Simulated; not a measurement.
# Run report: CH10FNSi, nudged elastic band

CH10FNSi, computed with RKS PBE0-D4/def2-SVP.

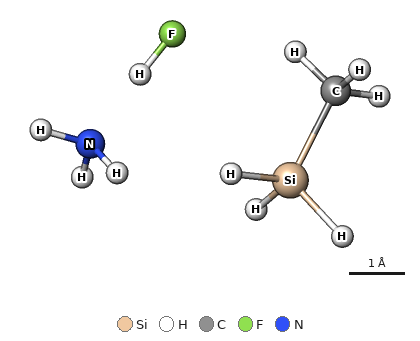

Fig. 1: The structure as given in the input (ball-and-stick view, seen at a tilt). Bond lengths as drawn: C–H 1.09 Å, C–Si 1.86 Å, F–H 0.97 Å, H–N 1.01 Å and H–Si 1.49 Å.

## Input file
```yaml
crystal:
  periodic: [false, false, false]
  atoms:
    - {symbol: Si, position_ang: [-0.918733, -0.201782, -1.270607]}
    - {symbol: H, position_ang: [0.010395, -1.339772, -1.001002]}
    - {symbol: H, position_ang: [-1.840582, -0.642145, -2.354142]}
    - {symbol: H, position_ang: [-1.733796, -0.006461, -0.038344]}
    - {symbol: C, position_ang: [0.017772, 1.341009, -1.727561]}
    - {symbol: H, position_ang: [1.034350, 0.288869, 1.666202]}
    - {symbol: F, position_ang: [1.353342, 1.138928, 1.327258]}
    - {symbol: H, position_ang: [0.199383, -1.665215, 1.318417]}
    - {symbol: N, position_ang: [0.465826, -1.142632, 2.145357]}
    - {symbol: H, position_ang: [0.624618, 1.177125, -2.620703]}
    - {symbol: H, position_ang: [-0.671468, 2.164149, -1.928880]}
    - {symbol: H, position_ang: [0.671374, 1.623462, -0.899461]}
    - {symbol: H, position_ang: [1.145940, -1.691073, 2.657443]}
    - {symbol: H, position_ang: [-0.358219, -1.044762, 2.726024]}
basis:
  gaussian: {orbitals: def2-SVP}
hamiltonian: {xc: pbe0, dispersion: d4}
neb:
  images: 5
  climbing: true
  max_iterations: 40
  initial_path: idpp
  final_atoms:
    - {symbol: Si, position_ang: [-1.314534, 0.929725, -0.373792]}
    - {symbol: H, position_ang: [0.746064, -2.606017, -1.210108]}
    - {symbol: H, position_ang: [-1.775420, -0.476685, -0.284519]}
    - {symbol: H, position_ang: [-2.371989, 1.751506, -1.020437]}
    - {symbol: C, position_ang: [0.304100, 1.097057, -1.253052]}
    - {symbol: H, position_ang: [0.296428, -0.030321, 2.123644]}
    - {symbol: F, position_ang: [-1.181351, 1.490742, 1.132525]}
    - {symbol: H, position_ang: [0.729544, -2.141115, -0.623041]}
    - {symbol: N, position_ang: [0.733353, -0.843971, 1.706037]}
    - {symbol: H, position_ang: [1.060511, 0.494858, -0.746731]}
    - {symbol: H, position_ang: [0.208117, 0.741098, -2.282777]}
    - {symbol: H, position_ang: [0.631106, 2.138942, -1.282818]}
    - {symbol: H, position_ang: [1.684646, -0.887808, 2.050487]}
    - {symbol: H, position_ang: [0.249625, -1.658310, 2.064582]}
```

Machine: 8 threads of Arm Neoverse V2, 23 GiB of memory available, shared host.

Command:
```bash
dft run in.yaml --threads 8 --pin off --events-out ev --progress --plain --max-ram 19148MiB
```

## Output
```
Functional definition: PBE0
  name "PBE0"
  cite "Adamo & Barone, J. Chem. Phys. 110, 6158 (1999) doi:10.1063/1.478522"
  cite "Perdew, Burke & Ernzerhof, Phys. Rev. Lett. 77, 3865 (1996) doi:10.1103/PhysRevLett.77.3865"
  parent pbe
  parameter a = 0.25
  parameter kappa = 0.804
  parameter beta = 0.06672455060314922
  exchange = (1 - a)*pbe_x(kappa = kappa, mu = beta*pi^2/3) + a*exact_x
  correlation = pbe_c(beta = beta)
1185 factors; integrals over basis functions are off by at most 3.7e-4 eV
mean field evaluation 1: about -13261.3858 eV, gradient 6.3e1 eV
mean field evaluation 2: about -13258.5116 eV, gradient 7.1e1 eV
mean field evaluation 4: about -13269.2834 eV, gradient 1.8e0 eV
mean field evaluation 8: about -13269.3020 eV, gradient 3.2e-2 eV
mean field -13269.30199637 eV, -487.6378541108 hartree, gradient 1.7e-5 eV, S^2 0.000000; 0 other end points of the search recorded, 0 dependent functions left out
the calculation of the forces begins
reference -13269.30202595 eV, -487.6378551979 hartree; 23, 23 occupied and 87, 87 virtual orbitals, 1185 factors
1185 factors; integrals over basis functions are off by at most 7.3e-4 eV
mean field evaluation 16: about -13261.2925 eV, gradient 6.4e1 eV
mean field -13269.72354044 eV, -487.6533455696 hartree, gradient 4.3e-5 eV, S^2 0.000000; 0 other end points of the search recorded, 0 dependent functions left out
[... from here on the field's lines of each further geometry are left out, up to the last ...]
WARN: NEB end point (image 0): max|allowed force component| = 2.934e-1 eV/Å (the criterion of neb.relax_end_points is 1.000e-2). That is over neb.f_tol: it is no minimum, so the barrier can be far off. Relax it first
WARN: NEB end point (image 6): max|allowed force component| = 8.450e-1 eV/Å (the criterion of neb.relax_end_points is 1.000e-2). That is over neb.f_tol: it is no minimum, so the barrier can be far off. Relax it first
NEB iter   1: max|band force component| = 4.661e0 eV/Å  barrier→ = 7.4874 eV  barrier← = 7.9261 eV  Δτ_max = 0.2000 Å  (187 SCF iters)
NEB iter   2: max|band force component| = 4.096e0 eV/Å  barrier→ = 5.4516 eV  barrier← = 5.8903 eV  Δτ_max = 0.2000 Å  (147 SCF iters)
NEB iter   3: max|band force component| = 6.669e0 eV/Å  barrier→ = 3.9885 eV  barrier← = 4.4272 eV  Δτ_max = 0.1043 Å  (145 SCF iters)
NEB iter   4: max|band force component| = 3.181e0 eV/Å  barrier→ = 3.0611 eV  barrier← = 3.4998 eV  Δτ_max = 0.2000 Å  (139 SCF iters)
NEB iter   5: max|band force component| = 2.061e0 eV/Å  barrier→ = 1.7397 eV  barrier← = 2.1784 eV  Δτ_max = 0.1056 Å  (136 SCF iters)
NEB iter   6: max|band force component| = 9.453e-1 eV/Å  barrier→ = 1.2368 eV  barrier← = 1.6755 eV  Δτ_max = 0.2000 Å  (135 SCF iters)
NEB iter   7: max|band force component| = 7.413e-1 eV/Å  barrier→ = 0.8369 eV  barrier← = 1.2756 eV  Δτ_max = 0.2000 Å  (133 SCF iters)
NEB iter   8: max|band force component| = 7.213e-1 eV/Å  barrier→ = 0.5158 eV  barrier← = 0.9545 eV  Δτ_max = 0.1972 Å  (131 SCF iters)
NEB iter   9: max|band force component| = 7.573e-1 eV/Å  barrier→ = 0.3560 eV  barrier← = 0.7947 eV  Δτ_max = 0.1014 Å  (131 SCF iters)
NEB iter  10: max|band force component| = 6.013e-1 eV/Å  barrier→ = 0.3001 eV  barrier← = 0.7388 eV  Δτ_max = 0.1003 Å  (133 SCF iters)
NEB iter  11: max|band force component| = 5.243e-1 eV/Å  barrier→ = 0.2665 eV  barrier← = 0.7052 eV  CI = image 2  Δτ_max = 0.1996 Å  (131 SCF iters)
NEB iter  12: max|band force component| = 9.135e-1 eV/Å  barrier→ = 0.5786 eV  barrier← = 1.0173 eV  CI = image 2  Δτ_max = 0.0987 Å  (134 SCF iters)
NEB iter  13: max|band force component| = 7.775e-1 eV/Å  barrier→ = 0.5402 eV  barrier← = 0.9789 eV  CI = image 2  Δτ_max = 0.2000 Å  (132 SCF iters)
NEB iter  14: max|band force component| = 7.834e-1 eV/Å  barrier→ = 0.5945 eV  barrier← = 1.0332 eV  CI = image 2  Δτ_max = 0.0983 Å  (131 SCF iters)
NEB iter  15: max|band force component| = 9.152e-1 eV/Å  barrier→ = 0.6995 eV  barrier← = 1.1382 eV  CI = image 2  Δτ_max = 0.1002 Å  (131 SCF iters)
NEB iter  16: max|band force component| = 1.445e0 eV/Å  barrier→ = 0.9230 eV  barrier← = 1.3617 eV  CI = image 2  Δτ_max = 0.0999 Å  (132 SCF iters)
NEB iter  17: max|band force component| = 1.834e0 eV/Å  barrier→ = 1.0700 eV  barrier← = 1.5087 eV  CI = image 2  Δτ_max = 0.1005 Å  (128 SCF iters)
NEB iter  18: max|band force component| = 1.522e0 eV/Å  barrier→ = 1.0875 eV  barrier← = 1.5262 eV  CI = image 2  Δτ_max = 0.2000 Å  (133 SCF iters)
NEB iter  19: max|band force component| = 5.702e-1 eV/Å  barrier→ = 1.0643 eV  barrier← = 1.5030 eV  CI = image 2  Δτ_max = 0.1831 Å  (132 SCF iters)
NEB iter  20: max|band force component| = 1.085e0 eV/Å  barrier→ = 1.1262 eV  barrier← = 1.5649 eV  CI = image 2  Δτ_max = 0.0877 Å  (129 SCF iters)
NEB iter  21: max|band force component| = 7.179e-1 eV/Å  barrier→ = 1.1366 eV  barrier← = 1.5753 eV  CI = image 2  Δτ_max = 0.0789 Å  (128 SCF iters)
NEB iter  22: max|band force component| = 5.947e-1 eV/Å  barrier→ = 1.1346 eV  barrier← = 1.5733 eV  CI = image 2  Δτ_max = 0.1082 Å  (128 SCF iters)
NEB iter  23: max|band force component| = 2.676e-1 eV/Å  barrier→ = 1.1215 eV  barrier← = 1.5602 eV  CI = image 2  Δτ_max = 0.0740 Å  (120 SCF iters)
NEB iter  24: max|band force component| = 2.988e-1 eV/Å  barrier→ = 1.1084 eV  barrier← = 1.5471 eV  CI = image 2  Δτ_max = 0.0331 Å  (128 SCF iters)
NEB iter  25: max|band force component| = 1.455e-1 eV/Å  barrier→ = 1.1049 eV  barrier← = 1.5436 eV  CI = image 2  Δτ_max = 0.0366 Å  (129 SCF iters)
NEB iter  26: max|band force component| = 1.307e-1 eV/Å  barrier→ = 1.1022 eV  barrier← = 1.5409 eV  CI = image 2  Δτ_max = 0.0367 Å  (128 SCF iters)
NEB iter  27: max|band force component| = 7.512e-2 eV/Å  barrier→ = 1.0988 eV  barrier← = 1.5375 eV  CI = image 2  Δτ_max = 0.0261 Å  (128 SCF iters)
NEB iter  28: max|band force component| = 1.078e-1 eV/Å  barrier→ = 1.0973 eV  barrier← = 1.5360 eV  CI = image 2  Δτ_max = 0.0130 Å  (130 SCF iters)
NEB iter  29: max|band force component| = 5.758e-2 eV/Å  barrier→ = 1.0967 eV  barrier← = 1.5354 eV  CI = image 2  Δτ_max = 0.0166 Å  (115 SCF iters)
the calculation of the forces begins
reference -13268.90626229 eV, -487.6233111516 hartree; 23, 23 occupied and 87, 87 virtual orbitals, 1185 factors
these checks for a lower state are left out or cut short: stability, starts, cluster_reference, orbital_swaps, neighbouring_geometries, increment
1187 factors; integrals over basis functions are off by at most 9.8e-4 eV
mean field -13268.19279621 eV, -487.5970917565 hartree, gradient 3.5e-6 eV, S^2 0.000000; 0 other end points of the search recorded, 0 dependent functions left out
the calculation of the forces begins
reference -13268.19282571 eV, -487.5970928406 hartree; 23, 23 occupied and 87, 87 virtual orbitals, 1187 factors
NEB iter  30: max|band force component| = 4.283e-2 eV/Å  barrier→ = 1.0968 eV  barrier← = 1.5355 eV  CI = image 2  CI's point: of a kind that is not told: the force calls were inconclusive, a negative curvature could not be distinguished from the path's own, the only one lies far off the path, or fixed occupations may fill a level only in part  Δτ_max = 0.0000 Å  (2317 SCF iters)
```

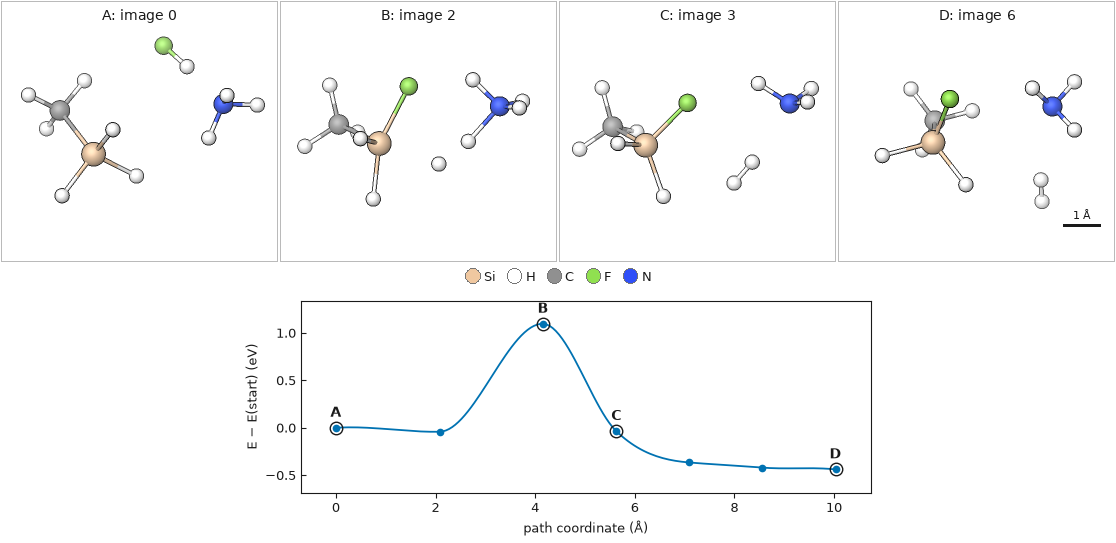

Fig. 2: Images of the last band (counted from 0; ball-and-stick, seen at a tilt) above the energy along the path; the line is a cubic interpolation that uses the forces. The highest image is number 2, 1.097 eV above the start and 1.535 eV above the end (the climbing image); the end lies 0.439 eV below the start. The path is 10.03 Å long. The band converged in 30 iterations. The end points carry forces over 0.1 eV/Å, so they aren't fully relaxed minima and the barriers are approximate.

```
WARN: NEB end point (image 0): the path dips 0.041608 eV below it before the top, so the barrier from the dip is that much higher. The path crosses a lower well, or the end point is a saddle point, which neb.relax_end_points tests for
Total energy: -13268.36515880 eV, -487.6034259651 hartree
Atom 0 at    -0.837256     0.467824    -0.539927 Å, force     0.009291    -0.002314     0.050837 eV/Å
Atom 1 at    -0.469715    -1.186768    -0.196953 Å, force     0.012515     0.010986     0.005161 eV/Å
Atom 2 at    -1.526140    -0.289814    -1.679903 Å, force     0.006447     0.010688    -0.006846 eV/Å
Atom 3 at    -2.066165     1.029538     0.115308 Å, force     0.000796     0.003441    -0.000561 eV/Å
Atom 4 at     0.240901     1.599106    -1.598026 Å, force    -0.001366    -0.012137     0.001514 eV/Å
Atom 5 at     0.753665    -0.590226     1.892890 Å, force     0.012750    -0.021425    -0.012129 eV/Å
Atom 6 at     0.142482     0.724231     0.897938 Å, force    -0.024156    -0.015579    -0.045741 eV/Å
Atom 7 at     0.022684    -1.478182     0.646341 Å, force    -0.000869     0.007896     0.009509 eV/Å
Atom 8 at     0.662812    -1.611301     1.762513 Å, force    -0.041529     0.015969    -0.018346 eV/Å
Atom 9 at     1.064130     1.010567    -2.036879 Å, force     0.004311     0.001525    -0.005068 eV/Å
Atom 10 at    -0.345284     2.003042    -2.437979 Å, force    -0.001733     0.000763    -0.000997 eV/Å
Atom 11 at     0.683603     2.423007    -1.020648 Å, force    -0.000948     0.002228     0.000709 eV/Å
Atom 12 at     1.567709    -2.072082     1.688876 Å, force     0.010423     0.008483     0.016950 eV/Å
Atom 13 at     0.106776    -2.029241     2.506450 Å, force     0.014068    -0.010523     0.005007 eV/Å
Dipole moment:     0.619958    -0.838359     0.822349 e Å
```

## The last band as extended XYZ (Å, eV, eV/Å)
```
14
Properties=species:S:1:pos:R:3:forces:R:3 image=0 energy=-13269.46190
Si   -0.9187   -0.2018   -1.2706    0.0573   0.0255   0.0696
H     0.0104   -1.3398   -1.0010    0.0802  -0.1012   0.0262
H    -1.8406   -0.6421   -2.3541   -0.0935  -0.0465  -0.1050
H    -1.7338   -0.0065   -0.0383   -0.0793   0.0144   0.1134
C     0.0178    1.3410   -1.7276   -0.0583  -0.0820   0.0003
H     1.0344    0.2889    1.6662    0.0770   0.1958  -0.0813
F     1.3533    1.1389    1.3273   -0.1037  -0.1420  -0.0318
H     0.1994   -1.6652    1.3184   -0.0758  -0.1571  -0.1775
N     0.4658   -1.1426    2.1454    0.1145   0.2690  -0.0904
H     0.6246    1.1771   -2.6207    0.1610  -0.0450  -0.2394
H    -0.6715    2.1641   -1.9289   -0.1834   0.2181  -0.0532
H     0.6714    1.6235   -0.8995    0.1662   0.0182   0.2934
H     1.1459   -1.6911    2.6574    0.1484  -0.1609   0.1307
H    -0.3582   -1.0448    2.7260   -0.2107  -0.0061   0.1451
14
Properties=species:S:1:pos:R:3:forces:R:3 image=1 energy=-13269.50351
Si   -1.1078    0.1382   -1.1689   -0.0046  -0.0046  -0.0074
H    -0.5013   -1.1128   -0.6039   -0.0004   0.0014  -0.0018
H    -1.9032   -0.3086   -2.3597   -0.0056   0.0036  -0.0068
H    -2.0669    0.6950   -0.1716    0.0016  -0.0012  -0.0015
C     0.2162    1.3616   -1.6764   -0.0035  -0.0004   0.0045
H     0.5512    0.1497    1.6948   -0.0020   0.0044  -0.0012
F     0.3840    1.0610    1.4185    0.0010   0.0032   0.0030
H     0.3373   -1.9078    1.2077    0.0007  -0.0032   0.0046
N     0.7320   -1.4238    2.0143    0.0054  -0.0034  -0.0016
H     0.9073    0.9184   -2.4093    0.0002  -0.0010  -0.0020
H    -0.2337    2.2597   -2.1260    0.0015   0.0031   0.0037
H     0.7706    1.6508   -0.7726    0.0043  -0.0075   0.0038
H     1.6947   -1.7413    2.1167    0.0009   0.0029   0.0016
H     0.2200   -1.7404    2.8364    0.0004   0.0026   0.0010
14
Properties=species:S:1:pos:R:3:forces:R:3 image=2 energy=-13268.36513
Si   -0.8373    0.4678   -0.5399    0.0093  -0.0023   0.0508
H    -0.4697   -1.1868   -0.1970    0.0125   0.0110   0.0052
H    -1.5261   -0.2898   -1.6799    0.0064   0.0107  -0.0068
H    -2.0662    1.0295    0.1153    0.0008   0.0034  -0.0006
C     0.2409    1.5991   -1.5980   -0.0014  -0.0121   0.0015
H     0.7537   -0.5902    1.8929    0.0127  -0.0214  -0.0121
F     0.1425    0.7242    0.8979   -0.0242  -0.0156  -0.0457
H     0.0227   -1.4782    0.6463   -0.0009   0.0079   0.0095
N     0.6628   -1.6113    1.7625   -0.0415   0.0160  -0.0183
H     1.0641    1.0106   -2.0369    0.0043   0.0015  -0.0051
H    -0.3453    2.0030   -2.4380   -0.0017   0.0008  -0.0010
H     0.6836    2.4230   -1.0206   -0.0009   0.0022   0.0007
H     1.5677   -2.0721    1.6889    0.0104   0.0085   0.0169
H     0.1068   -2.0292    2.5065    0.0141  -0.0105   0.0050
14
Properties=species:S:1:pos:R:3:forces:R:3 image=3 energy=-13269.49649
Si   -0.9789    0.9254   -0.5033   -0.0649   0.1695  -0.0048
H    -0.4041   -1.7098   -0.6233    0.0356  -0.2353  -0.1444
H    -1.5169   -0.1848   -1.3334    0.0051  -0.0244   0.1524
H    -2.1461    1.6637    0.0448   -0.0387   0.2631  -0.0684
C     0.2350    1.8957   -1.5169   -0.0126   0.0671  -0.0239
H     0.7867   -0.9328    1.8948    0.0199  -0.0725   0.0217
F    -0.1482    0.5007    0.8451   -0.1272  -0.0551  -0.0500
H    -0.0674   -1.8564    0.0602   -0.0280  -0.1428  -0.1875
N     0.7764   -1.9480    1.8277    0.0518  -0.0755   0.1038
H     1.0076    1.2141   -1.9082   -0.0278   0.0196   0.0145
H    -0.2622    2.3751   -2.3723    0.0232   0.0677  -0.0522
H     0.7308    2.6629   -0.9052    0.0051   0.0728  -0.0436
H     1.7302   -2.2921    1.8699    0.0818  -0.0219   0.1575
H     0.2572   -2.3139    2.6199    0.0767  -0.0324   0.1248
14
Properties=species:S:1:pos:R:3:forces:R:3 image=4 energy=-13269.82761
Si   -1.0818    1.2021   -0.1978   -0.0047   0.0081   0.0062
H    -0.0770   -1.8997   -1.3325    0.0137  -0.0101  -0.0207
H    -1.8307    0.0961   -0.8530   -0.0105   0.0048   0.0169
H    -2.0345    2.2509    0.2669    0.0025   0.0208   0.0001
C     0.2317    1.9212   -1.3002   -0.0009  -0.0043   0.0024
H     0.5843   -1.1992    1.6968   -0.0072  -0.0018  -0.0021
F    -0.3680    0.6055    1.1528   -0.0093   0.0071   0.0096
H     0.1695   -2.0587   -0.6218    0.0101  -0.0088  -0.0180
N     0.8271   -2.1852    1.6009    0.0001  -0.0033  -0.0015
H     0.9274    1.1436   -1.6500   -0.0021  -0.0091   0.0049
H    -0.2309    2.3912   -2.1830    0.0009  -0.0079  -0.0029
H     0.8086    2.6925   -0.7671    0.0014  -0.0016  -0.0044
H     1.7993   -2.2779    1.8901    0.0040   0.0105   0.0116
H     0.2753   -2.6829    2.2979    0.0020  -0.0044  -0.0019
14
Properties=species:S:1:pos:R:3:forces:R:3 image=5 energy=-13269.88147
Si   -1.0601    1.2357    0.2128   -0.0004   0.0002   0.0063
H    -0.0507   -1.8650   -1.9080    0.0038  -0.0037  -0.0118
H    -1.8725    0.0911   -0.2827   -0.0002  -0.0039   0.0127
H    -1.9531    2.3840    0.5450   -0.0004   0.0037  -0.0022
C     0.2669    1.7446   -0.9845    0.0017  -0.0091   0.0048
H     0.5380   -1.1192    1.6308   -0.0029   0.0077   0.0041
F    -0.3676    0.7806    1.6297   -0.0033   0.0083   0.0119
H     0.1702   -1.9279   -1.1748    0.0028   0.0012  -0.0098
N     0.7649   -1.9795    1.1323   -0.0023   0.0116  -0.0084
H     0.9074    0.8907   -1.2507    0.0012  -0.0119   0.0096
H    -0.1921    2.1325   -1.9084    0.0024  -0.0142   0.0002
H     0.8954    2.5412   -0.5574    0.0015  -0.0061  -0.0004
H     1.7384   -2.1923    1.3446   -0.0018   0.0105  -0.0051
H     0.2151   -2.7168    1.5711   -0.0021   0.0057  -0.0118
14
Properties=species:S:1:pos:R:3:forces:R:3 image=6 energy=-13269.90059
Si   -0.9640    1.2832    0.3953   -0.2634  -0.0045  -0.6444
H    -0.4282   -1.9429   -2.2032   -0.1770  -0.1048  -0.4828
H    -1.8514    0.1252    0.1305   -0.1069  -0.0933  -0.0462
H    -1.7792    2.5265    0.4323   -0.0727   0.1201  -0.0232
C     0.4193    1.4176   -0.8251   -0.1203   0.0341   0.0535
H     0.6609   -0.9963    1.7803   -0.0264   0.1578   0.1980
F    -0.3676    1.1041    1.8832    0.3672  -0.1333   0.8450
H    -0.1748   -1.7812   -1.5171    0.1817   0.0927   0.5058
N     0.7077   -1.6344    0.9942   -0.0881   0.2080  -0.3415
H     1.0057    0.4971   -0.8177    0.1533  -0.2515   0.0300
H     0.0164    1.5653   -1.8312   -0.0932   0.0361  -0.2626
H     1.0702    2.2634   -0.5922    0.1742   0.2234   0.0648
H     1.6336   -2.0445    0.9911    0.2046  -0.1043   0.0261
H     0.0516   -2.3834    1.1797   -0.1330  -0.1805   0.0776
```

## Summary

- outcome: converged
- barrier, forward: 1.097 eV
- barrier, backward: 1.536 eV
- dipole moment (one image of the band): 6.38 D
- wall time: 2.9 min (CPU time 20 min)
- peak memory: 0.61 GiB
